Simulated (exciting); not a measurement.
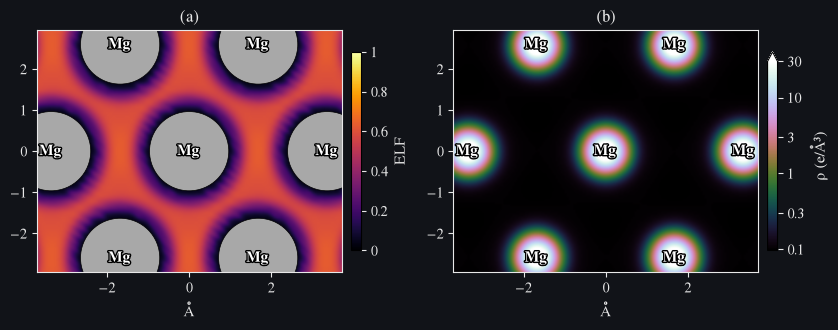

The picture shows: Mg. (a) electron localisation function; (b) total electron density on the (11̄0) plane of the conventional cell. Grey discs cover the atomic cores in the ELF map.

Space group I4/mmm; a structure from a database of computed crystals, not necessarily the ambient phase.

These are results of Kohn-Sham DFT of a periodic cell, PBE (libxc), all-electron LAPW+lo, shipped species files in exciting, not measurements.

**Describe what can be read from this map.**

The plane passes through Mg nuclei.
Mg–Mg (3.09 Å): ρ at the midpoint is about 0.1 e/Å³; the ELF reaches about 0.55 near the midpoint.
Mg–Mg (3.36 Å): the density is about 0.1 e/Å³ at the midpoint; the ELF peaks at about 0.65 between the atoms.
Between the atoms the lowest density in this plane is 0.1 e/Å³.

Time and hardware: the exciting run behind this took 26 s of wall time on one thread of Intel Xeon Platinum 8488C (Sapphire Rapids). The host was shared with other jobs.
